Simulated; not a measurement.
**Band gap of P (layers cut from the bulk crystal) from density functionals to GW**

Wanted: a ladder of band gaps for P (layers cut from the bulk crystal), from density functionals to G0W0.

Calculated with an electronic-structure code; density functionals, hybrids and G0W0, plane waves, PAW.

**1. The starting structure**

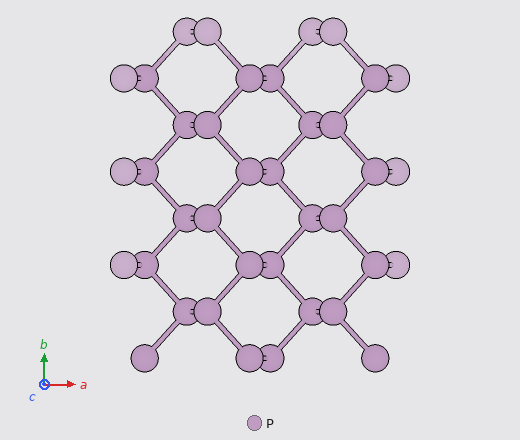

The cell as given, from above (phosphorus pink). 2×3×1 cells are drawn. Some periodic images of atoms are drawn too.

The cell holds 4 atoms: 4 P. Its edges and angles: a = 4.440 Å, b = 3.297 Å, c = 27.400 Å, α = 90.0°, β = 90.0°, γ = 90.0°. It derives from P. Vacuum lies along c.

The structure was relaxed with PBE-D3(BJ). The runs that relaxed it are not among those shown. The default PAW set here is soft_1. Its files were made with PBE. The Coulomb interaction is cut off across the vacuum.

**2. PBE on the 4×6×1 mesh**

Levels along a band path and on the mesh show where this functional puts the band edges.

This step: DFT, PBE, plane waves, PAW.

input.yaml

```yaml
crystal:
  lattice:
    - [4.4396593299, 0.0, 0.0]
    - [0.0, 3.2973472277, 0.0]
    - [0.0, 0.0, 27.4]
  atoms:
    - { symbol: P, position: [0.4175149717, 0.3983795, 0.4612761587] }
    - { symbol: P, position: [0.0824850283, 0.8983795, 0.4612761587] }
    - { symbol: P, position: [0.9175149717, 0.8983795, 0.5387238413] }
    - { symbol: P, position: [0.5824850283, 0.3983795, 0.5387238413] }
  periodic: [true, true, false]
kpoints:
  mp_grid: { grid: [4, 6, 1] }
  band_path:
    path: [[0, 0, 0], [0.5, 0, 0], [0.5, 0.5, 0], [0, 0.5, 0], [0, 0, 0]]
    npoints: 10
hamiltonian:
  xc: pbe
  pseudopotentials: { kind: paw, paw: { folder: "./paw" } }
scf:
  occupations: { method: fermi_dirac, width: 0.02 }
  n_extra_bands: 5
output:
  eigenvalues: true
  write_density: true
  write_potential: true
  elf: true
  volumetric_format: npy
```

Command:

```console
$ dft run input.yaml --threads 3 --pin off --max-ram 92160MiB --backend cuda --events-out ev --progress --plain --runs-dir out --devices 1 --max-vram 13GiB
```

Numbers of over 12 decimals in the logs are rounded to 6 here.

The program printed:

```text
scf.n_extra_bands = 5 over 10 filled bands (N_el = 20.0): the run solves 15 bands
GPUs: using 1 of 1 available (devices: 1).
Engine: dft, x86_64-unknown-linux-gnu
Pseudopotentials: kind: paw
Pseudopotential: P, paw, valence charge 5, recommended cutoff 420 eV (normal), <dir>
Functional definition: PBE
  parameter kappa = 0.804
  parameter beta = 0.066725
  exchange = pbe_x(kappa = kappa, mu = beta*pi^2/3)
  correlation = pbe_c(beta = beta)
device memory: the entry about to start is reckoned to put 1.7 GiB on a device that reports 69.2 GiB free (of which the cap on the GPU budget leaves the run 13.0 GiB)
GPU FFT provider: cuFFT
GPU libraries: cuBLAS 13.8.2, cuFFT 12.4.0, cuSOLVER 12.3.4
Crystal: 4 atoms, lattice volume = 401.111 Å³
Basis set: ecut = 420 eV, 7891 PW (Γ)
Bands: 15, of which v1, the nominal top of the filled ones, is band 10 counted from 1 (9 counted from 0)
Symmetry: 8 space group operations
Space group: Pmna (ITA 53), of the structure as read, at distance tolerance 7.4e-5 Å
k-points: 12 of 24
Non-local potential: P, projectors of the file, l = 0: 2, l = 1: 2, l = 2: 1
PAW form: soft (Blöchl's): semilocal exchange-correlation on the pseudo side does not see the compensation charge
PAW one-centre angular grid: P, 110 points (default); XC on 64 Gauss nodes
Initial density: superposition of atomic densities (neutral atoms: chi_scale 0, normalization atom)
Initial wavefunctions: pseudopotential atomic-orbital guess
GPU buffer pool allocated for 138240 grid points (all kernels)
GPU transforms: local potential and band sums: pruned to the plane-wave sphere, on 30×24×192
Functional: x = pbe(κ = 0.804, μ = 0.219515), c = pbe(β = 0.066725)
SCF iter   1: F=—  HF=-3022.824752 eV  |F-HF|=—  |Δ(HF+E_count)|=         —  Δρ=1.74e-2  dr2=9.01e-1  ethr=3.10e-3  ⟨swp⟩=17.3  Hψ=2394  notcnv=0
preconditioner: auto → Resta (q_TF=auto, 1.655 Å⁻¹)  ε∞=1.8  [insulator: Δε(μ)=0.891 eV  Ē_g=9.322 eV  σ=0.020 eV  W_gap=1.00  n_scr=28 (ndim 8)  ℏωp=8.3 eV  f_vac=0.742  D(μ)=0.00/eV (n_scr^D=0)  ε∞_Penn≈1.8  vacuum switching on, ρ_ref=6.3e-3 e/Å³]
SCF iter   2: F=—  HF=-3022.647699 eV  |F-HF|=—  |Δ(HF+E_count)|=   1.77e-1  Δρ=8.96e-3  dr2=2.27e-1  ethr=3.10e-3  ⟨swp⟩=1.4  Hψ=281  notcnv=0
SCF iter   3: F=—  HF=-3022.613390 eV  |F-HF|=—  |Δ(HF+E_count)|=   3.43e-2  Δρ=1.03e-3  dr2=5.16e-3  ethr=1.13e-3  ⟨swp⟩=3.8  Hψ=392  notcnv=0
SCF iter   4: F=—  HF=-3022.610983 eV  |F-HF|=—  |Δ(HF+E_count)|=   2.41e-3  Δρ=2.39e-4  dr2=4.39e-4  ethr=2.58e-5  ⟨swp⟩=3.5  Hψ=524  notcnv=0
SCF iter   5: F=—  HF=-3022.610946 eV  |F-HF|=—  |Δ(HF+E_count)|=   3.69e-5  Δρ=1.10e-4  dr2=7.83e-5  ethr=2.19e-6  ⟨swp⟩=3.2  Hψ=373  notcnv=0
SCF iter   6: F=—  HF=-3022.610911 eV  |F-HF|=—  |Δ(HF+E_count)|=   3.54e-5  Δρ=1.31e-5  dr2=7.88e-7  ethr=3.91e-7  ⟨swp⟩=3.0  Hψ=372  notcnv=0
SCF iter   7: F=—  HF=-3022.610911 eV  |F-HF|=—  |Δ(HF+E_count)|=   7.28e-7  Δρ=4.23e-6  dr2=1.39e-7  ethr=5.00e-10  ⟨swp⟩=9.1  Hψ=998  notcnv=0
SCF iter   8: F=-3022.610911 eV  HF=-3022.610911 eV  |F-HF|=8.04e-10  |Δ(HF+E_count)|=   3.18e-8  Δρ=4.18e-7  dr2=1.32e-9  ethr=5.00e-10  ⟨swp⟩=2.6  Hψ=379  notcnv=0
SCF 1 converged in 8 iterations: F = -3022.610911 eV  dr2 = 1.32e-9
[...]
device memory: the entry about to start is reckoned to put 3.0 GiB on a device that reports 71.4 GiB free (of which the cap on the GPU budget leaves the run 13.0 GiB)
NSCF: frozen V_eff on 41 k-points, pencils in batches of 32, up to order 68
WARN: The output density's exchange-correlation potential varies sharply where the density is thin. Do not read a vacuum level from v_tot or v_xc, or from such a field of the output density. On a cell that repeats whose density bears no net charge and no dipole along the vacuum's axis use v_es (v_loc + v_h of the components); under efield.dipole_correction with no amplitude use v_es + v_field, which holds any externa [...]
SCF converged after 8 iterations
Free energy (F): -3022.610911 eV
Harris-Foulkes:  -3022.610911 eV  (|F-HF|=8.04e-10)
Internal energy: -3022.610911 eV  (E = F + TS)
E sigma→0 (E₀):  -3022.610911 eV
Fermi energy:    -4.542415 eV
--- Per-component energies (eV) ---
  E_band       = -222.417608
  E_kinetic    = 273.411202
  E_local      = -13751.125206  (includes V_loc(G=0)·N_el)
  E_nonlocal   = 130.265406
  E_hartree    = 6699.045587
  E_xc         = -290.313580
  E_vxc        = -242.281048  (∫ρ·V_xc dr)
  E_paw        = -2232.620133  (= ΣΔE_a)
  E_vpaw       = -30.781054  (= ΣTr[D̂ρ^β])
  E_aug_tail   = -0.000001  (compensation charges beyond the density's cutoff)
  E_ewald      = 6148.725814
  E_smearing   = -0.000000  (= −TS)
  E_closure    = -0.000000  (closes the sum)
  Σ components = -3022.610911   (vs F -3022.610911, Δ=0.00e0)
--- Band table (eV; the first three rows and the last of 12) ---
  k-point 0: bands = [... 6 lower, -8.3918, -6.7811, -6.6930, -4.9102, -4.1747, -3.3679, -2.2188, -1.4751, ... 1 higher]
  k-point 1: bands = [... 6 lower, -9.3157, -7.7687, -6.6423, -5.0576, -3.8573, -2.8787, -1.0948 (-1.0948°), -0.7389, ... 1 higher]
  k-point 2: bands = [... 6 lower, -8.5095, -7.7089, -6.7829, -5.8919, -3.9359, -3.0049, -2.7303, -2.2379, ... 1 higher]
  k-point 11: bands = [... 6 lower, -9.7725, -9.7725, -6.2127, -6.2127, -2.5119, -2.5119, -0.6695, -0.6695, ... 1 higher]
  ° read free of the cell's end (the report's vacuum.weakly_bound_levels)
```

Elapsed: 18 s, on 1 × NVIDIA H100 80GB HBM3 (shared by 6 runs) with 3 threads of AMD EPYC 7R13 (Zen 3), shared host; peak memory 0.97 GiB; 3.6 s of CPU time.

In the SCF lines HF is the Harris–Foulkes energy and dr2 the Hartree energy of the density residual, in eV; the loop may stop once dr2 is under the threshold and the program's other checks hold. Hψ counts applications of the Hamiltonian.

Numbers from this step:

- filled bands: 10
- gap: 0.7343 eV
- valence top at: k = (0.000, 0.050, 0.000)
- conduction bottom at: Γ
- least direct gap: 0.7355 eV
- cell height: 27.4 Å
- thickness between outer atoms: 2.122 Å
- ionisation potential (top face): 4.909 eV
- electron affinity (top face): 4.175 eV

Over mesh and path the gap is 0.734 eV, from k = (0.000, 0.050, 0.000) to k = Γ. The least direct gap found is 0.736 eV, at k = Γ. The program's warnings for this run: xc potential rough in thin density.

**3. r2SCAN on the 6×8×1 mesh**

r2SCAN is a meta-GGA: it depends on the kinetic-energy density as well as on the density and its gradient.

This step: DFT, r2SCAN, plane waves, PAW.

input.yaml, the sections that differ from step 2:

```yaml
kpoints:
  mp_grid: { grid: [6, 8, 1] }
  band_path:
    path:
      - [0.0, 0.0, 0.0]
      - [0.5, 0.0, 0.0]
      - [0.5, 0.5, 0.0]
      - [0.0, 0.5, 0.0]
      - [0.0, 0.05, 0.0]
    npoints: 1
hamiltonian:
  xc: r2scan
  pseudopotentials: { kind: paw, paw: { folder: "./paw" } }
scf:
  occupations: { method: fixed }
  n_extra_bands: 5
# crystal, output: as in step 2
```

The program printed:

```text
[...]
GPUs: using 1 of 1 available (devices: 1).
[...]
GPU FFT provider: cuFFT
GPU libraries: cuBLAS 13.8.2, cuFFT 12.4.0, cuSOLVER 12.3.4
Crystal: 4 atoms, lattice volume = 401.111 Å³
Basis set: ecut = 500 eV, 10067 PW (Γ), exchange–correlation on 144×100×800 points (64 copies of the dense FFT grid, shifted against one another)
Bands: 15, of which v1, the nominal top of the filled ones, is band 10 counted from 1 (9 counted from 0)
Symmetry: 8 space group operations
[...]
k-points: 20 of 48
[...]
GPU buffer pool allocated for 180000 grid points (all kernels)
[...]
SCF iter   1: F=—  HF=-3036.450442 eV  |F-HF|=—  |Δ(HF+E_count)|=         —  Δρ=1.75e-2  dr2=8.32e-1  dr2_τ=4.71e-2  ethr=3.10e-3  ⟨swp⟩=7.8  Hψ=2298  notcnv=0  defer=59
[...]
SCF iter   9: F=-3036.495405 eV  HF=-3036.495405 eV  |F-HF|=1.71e-9  |Δ(HF+E_count)|=   6.63e-8  Δρ=6.85e-7  dr2=2.96e-9  dr2_τ=8.24e-11  ethr=5.00e-10  ⟨swp⟩=20.9  Hψ=2683  notcnv=0
SCF 1 converged in 9 iterations: F = -3036.495405 eV  dr2 = 2.96e-9
[...]
NSCF: frozen V_eff on 5 k-points
[...]
SCF converged after 9 iterations
Free energy (F): -3036.495405 eV
[...]
Internal energy: -3036.495405 eV  (E = F + TS)
E sigma→0 (E₀):  -3036.495405 eV
Fermi energy:    -5.089212 eV
[...]
--- Band table (eV; the first three rows and the last of 20) ---
  k-point 0: bands = [... 6 lower, -8.7717, -7.0260, -6.9812, -5.0892, -4.1861, -3.2697, -2.0972, -1.4414, ... 1 higher]
  k-point 1: bands = [... 6 lower, -9.6483, -7.8299, -6.9431, -5.1508, -3.9978, -2.3586, -1.8153, -0.8436, ... 1 higher]
  k-point 2: bands = [... 6 lower, -9.3168, -8.2050, -6.8706, -5.5808, -3.6185, -3.4470, -1.5243, -1.1736, ... 1 higher]
  k-point 19: bands = [... 6 lower, -10.1193, -10.1193, -6.4660, -6.4660, -2.4407, -2.4407, -0.5488, -0.5488, ... 1 higher]
```

Wall time 18 s (1 × NVIDIA H100 80GB HBM3 (shared by 6 runs) with 3 threads); peak memory 1.5 GiB.

Numbers from this step:

```
gap                             : 0.9030 eV
valence top at                  : k = (0.000, 0.050, 0.000)
conduction bottom at            : Γ
least direct gap                : 0.9031 eV
cell height                     : 27.40 Å
thickness between outer atoms   : 2.122 Å
ionisation potential (top face) : 5.089 eV
electron affinity (top face)    : 4.186 eV
```

Over mesh and listed points the gap is 0.903 eV, from k = (0.000, 0.050, 0.000) to k = Γ, and equal within 1 meV to the least direct gap at k = Γ. r2SCAN against PBE: 0.903 − 0.734 = +0.169 eV. The runs also differ in mesh (4×6×1 and 6×8×1) and plane-wave cutoff (420 eV and 500 eV), so how much of this comes from the functional alone is not known. The program's warnings for this run: xc potential rough in thin density.

**4. HSE06 on the 4×6×1 mesh**

HSE06 mixes in a quarter of exact exchange at short range.

This step: DFT, HSE06, plane waves, PAW.

input.yaml, as its differences from that of step 3:

```diff
@@ -12,3 +12,3 @@
 kpoints:
-  mp_grid: { grid: [6, 8, 1] }
+  mp_grid: { grid: [4, 6, 1] }
   band_path:
@@ -22,3 +22,3 @@
 hamiltonian:
-  xc: r2scan
+  xc: hse06
   pseudopotentials: { kind: paw, paw: { folder: "./paw" } }
@@ -27,7 +27,4 @@
   n_extra_bands: 5
+  convergence: { dr2_threshold: 1.0e-10 }
 output:
   eigenvalues: true
-  write_density: true
-  write_potential: true
-  elf: true
-  volumetric_format: npy
```

The program printed:

```text
[...]
GPUs: using 1 of 1 available (devices: 1).
[...]
davidson cushion auto → on  (no smearing: the cushion is to keep the highest requested band from converging to the state above it; pin scf.eigensolver.cushion to override)
[...]
GPU FFT provider: cuFFT
GPU libraries: cuBLAS 13.8.2, cuFFT 12.4.0, cuSOLVER 12.3.4
Crystal: 4 atoms, lattice volume = 401.111 Å³
Basis set: ecut = 420 eV, 7891 PW (Γ)
[...]
k-point 0: bands = [... 6 lower, -9.1389, -7.3957, -7.2756, -5.3511, -3.9405, -3.0653, -1.7519, -0.9429, ... 1 higher]
  k-point 1: bands = [... 6 lower, -10.2224, -8.4505, -7.2550, -5.5166, -3.5930, -2.5313, -0.6099, -0.1733, ... 1 higher]
  k-point 2: bands = [... 6 lower, -9.3154, -8.4304, -7.4096, -6.4138, -3.7145, -2.6449, -2.3941, -1.8718, ... 1 higher]
  k-point 11: bands = [... 6 lower, -10.7084, -10.7084, -6.8033, -6.8033, -2.1568, -2.1568, -0.1211, -0.1211, ... 1 higher]
  the weakly bound empty levels are not read free of the cell's end (exact_exchange)
[key lines of the parts left out:]
Free energy (F): -3024.407665 eV
Fermi energy:    -5.351137 eV
```

The job ended after 39 s (1 × NVIDIA H100 80GB HBM3 (shared by 6 runs) with 3 threads; peak memory 1.8 GiB).

This step gave:

```yaml
gap: 1.411 eV
valence_top_at: Γ
conduction_bottom_at: Γ
least_direct_gap: 1.411 eV
ionisation_potential_top_face: 5.351 eV
electron_affinity_top_face: 3.940 eV
exact_exchange_fraction: 0.25
```

Over mesh and listed points the gap is 1.411 eV, direct, at k = Γ. HSE06 against PBE: 1.411 − 0.734 = +0.677 eV. Mesh, set of files and cutoff are the same, but the valence top lies at another k point, so this need not be the shift of one pair of states.

**5. PBE0 on the 4×6×1 mesh**

PBE0 mixes in a quarter of exact exchange at all distances.

This step: DFT, PBE0, plane waves, PAW.

input.yaml, as its differences from that of step 4:

```diff
@@ -22,3 +22,3 @@
 hamiltonian:
-  xc: hse06
+  xc: pbe0
   pseudopotentials: { kind: paw, paw: { folder: "./paw" } }
@@ -27,4 +27,7 @@
   n_extra_bands: 5
-  convergence: { dr2_threshold: 1.0e-10 }
 output:
   eigenvalues: true
+  write_density: true
+  write_potential: true
+  elf: true
+  volumetric_format: npy
```

The program printed:

```text
[...]
GPUs: using 1 of 1 available (devices: 1).
[...]
GPU FFT provider: cuFFT
GPU libraries: cuBLAS 13.8.2, cuFFT 12.4.0, cuSOLVER 12.3.4
Crystal: 4 atoms, lattice volume = 401.111 Å³
Basis set: ecut = 420 eV, 7891 PW (Γ)
Bands: 15, of which v1, the nominal top of the filled ones, is band 10 counted from 1 (9 counted from 0)
Symmetry: 8 space group operations
[...]
k-points: 12 of 24
[...]
k-point 0: bands = [... 6 lower, -9.5189, -7.7891, -7.6333, -5.6990, -3.6013, -2.7187, -1.3974, -0.5675, ... 1 higher]
  k-point 1: bands = [... 6 lower, -10.6448, -8.8259, -7.6340, -5.8671, -3.2481, -2.1833, -0.2386, 0.2010, ... 1 higher]
  k-point 2: bands = [... 6 lower, -9.7141, -8.8043, -7.7849, -6.7825, -3.3815, -2.2854, -2.0411, -1.5066, ... 1 higher]
  k-point 11: bands = [... 6 lower, -11.1317, -11.1317, -7.1770, -7.1770, -1.8030, -1.8030, 0.2638, 0.2638, ... 1 higher]
  the weakly bound empty levels are not read free of the cell's end (exact_exchange)
[key lines of the parts left out:]
Free energy (F): -3025.122224 eV
Fermi energy:    -5.699004 eV
```

The job ended after 36 s (1 × NVIDIA H100 80GB HBM3 (shared by 6 runs) with 3 threads; peak memory 1.8 GiB; 23 s of CPU time).

Numbers from this step:

```yaml
gap: 2.098 eV
valence_top_at: Γ
conduction_bottom_at: Γ
least_direct_gap: 2.098 eV
ionisation_potential_top_face: 5.699 eV
electron_affinity_top_face: 3.601 eV
exact_exchange_fraction: 0.25
```

Over mesh and listed points the gap is 2.098 eV, direct, at k = Γ. PBE0 against HSE06: 2.098 − 1.411 = +0.687 eV, with the same mesh, files and cutoff, and both edges at the same k points. The program's warnings for this run: xc potential rough in thin density.

**6. G0W0@PBE, 6×8×1 mesh, 651 empty bands, screening to 80 eV**

G0W0 replaces the xc potential by a self-energy built once from the orbitals of the start. Levels are corrected in the window of bands that the input names, at points of the mesh.

This step: G0W0 on PBE, plane waves, PAW.

input.yaml

```yaml
crystal:
  lattice:
    - [4.4396593299, 0.0, 0.0]
    - [0.0, 3.2973472277, 0.0]
    - [0.0, 0.0, 27.4]
  atoms:
    - { symbol: P, position: [0.4175149717, 0.3983795, 0.4612761587] }
    - { symbol: P, position: [0.0824850283, 0.8983795, 0.4612761587] }
    - { symbol: P, position: [0.9175149717, 0.8983795, 0.5387238413] }
    - { symbol: P, position: [0.5824850283, 0.3983795, 0.5387238413] }
  periodic: [true, true, false]
kpoints:
  mp_grid: { grid: [6, 8, 1] }
hamiltonian:
  xc: pbe
  pseudopotentials: { kind: paw, paw: { folder: "./paw" } }
scf:
  occupations: { method: fixed }
  convergence: { dr2_threshold: 1.0e-10 }
gw:
  n_empty_bands: 651
  ecut_chi: 80.0
  qp_bands: [v2, c2]
  qp_kpoints: band_edges
  screening: { model: contour_deformation }
```

The program printed:

```text
GPUs: using 1 of 1 available (devices: 1).
[...]
GPU FFT provider: cuFFT
GPU libraries: cuBLAS 13.8.2, cuFFT 12.4.0, cuSOLVER 12.3.4
Crystal: 4 atoms, lattice volume = 401.111 Å³
Basis set: ecut = 420 eV, 7891 PW (Γ)
Bands: 14, of which v1, the nominal top of the filled ones, is band 10 counted from 1 (9 counted from 0)
Symmetry: 8 space group operations
[...]
k-points: 20 of 48
[...]
1    12     -2.4106    -8.6782    -4.2616   -13.4397  0.6772    -1.8696    -1.9106  root
[...]
19     9     -6.2207   -15.4932     1.7666   -13.2443  0.6682    -6.7388    -6.7030  root
    19    10     -6.2207   -15.4932     1.7666   -13.2443  0.6682    -6.7388    -6.7030  root
    19    11     -2.5186    -7.4329    -3.9814   -11.8556  0.6893    -2.0491    -2.0773  root
    19    12     -2.5186    -7.4329    -3.9814   -11.8556  0.6893    -2.0491    -2.0773  root
[key lines of the parts left out:]
SCF converged after 10 iterations
Free energy (F): -3022.627271 eV
Fermi energy:    -4.918342 eV
```

Wall time 83 s (1 × NVIDIA H100 80GB HBM3 (shared by 6 runs) with 3 threads); peak memory 4.1 GiB; 1.9 min of CPU time.

This step gave:

```
bands summed                                    : 661
plane waves in the screening matrix             : 653
G0W0 gap over the corrected points              : 1.513 eV
k of the valence top                            : 0, 0, 0
k of the conduction bottom                      : 0, 0, 0
starting gap on the mesh                        : 0.7373 eV
Z at the valence top                            : 0.6872
Z at the conduction bottom                      : 0.7017
least direct G0W0 gap over the corrected points : 1.513 eV
```

Over 10 of 20 irreducible mesh points the G0W0 gap is 1.513 eV, direct, at k = Γ. The PBE gap of this run on the mesh is 0.737 eV. The two states that bound the G0W0 gap lie that far apart at the start, so the correction of the gap is 1.513 − 0.737 = +0.776 eV.

(Continued in part 2 of 2.)

[Paths, hosts, dates, memory and timing lines, banners, echoed tables and standing remarks are left out of the program output.]

[Logs are printed without paths, hosts, clocks, repeated set-up lines and the standing remarks that a program may print on its own settings, such as how far it seeks lower states.]

[Runs of the session that timed out or met a known fault of the program may be left out.]

[Cells called generated may have been cut or substituted from an entry of the Crystallography Open Database or the Materials Project.]

[Hosts, paths, dates, database ids (printed as entryN), source tags and the programs' standing remarks are cut or masked in the printed files.]
